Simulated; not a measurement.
# BN: filled and empty states in two spectra

BN, hexagonal, space group P6₃mc (No. 186), a = 2.536 Å and c = 4.199 Å. Computed with PBE (a plane-wave cutoff of 420 eV and 12 × 12 × 6 k-points); the density of states was taken on 24 × 24 × 10 k-points. Each shell's density of states is weighted with its atomic cross section and its angular factor (linearly polarised light, analyser at 30°) and broadened (Gaussian of 0.2 eV, Lorentzian of 0.1 eV growing by 0.03 eV per eV of depth). The inverse spectrum is the broadened density of empty states without matrix elements.

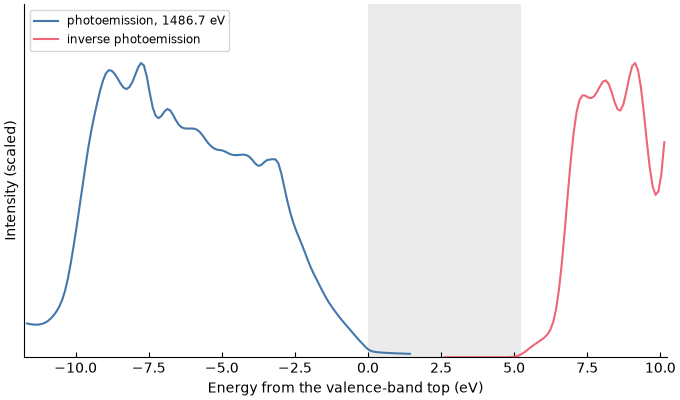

The levels leave a gap of 5.2 eV (shaded). Read at a tenth of each curve's maximum in the plot, the two spectra stand 6.9 eV apart: the photoemission edge lies 0.7 eV below the highest filled state and the inverse spectrum sets in 1.1 eV above the lowest empty state, since few states lie there. By the density of states the highest filled states are mostly N 2p (85 %) with B 2p (14 %); the lowest empty ones are a mix of B 2p (53 %) and N 2p (22 %). Weighted with their cross sections, the filled states in the plot are a mix of N 2s (45 %), N 2p (29 %) and B 2s (26 %).

PBE as a rule gives too small a gap.

Cost of the run (SCF, bands and DOS, PBE, BN, 4 atoms, k-mesh 12×12×6, cutoff 420 eV, dense mesh 24×24×10): 7.1 s of wall time on 2 threads of Arm Neoverse V2, shared host.
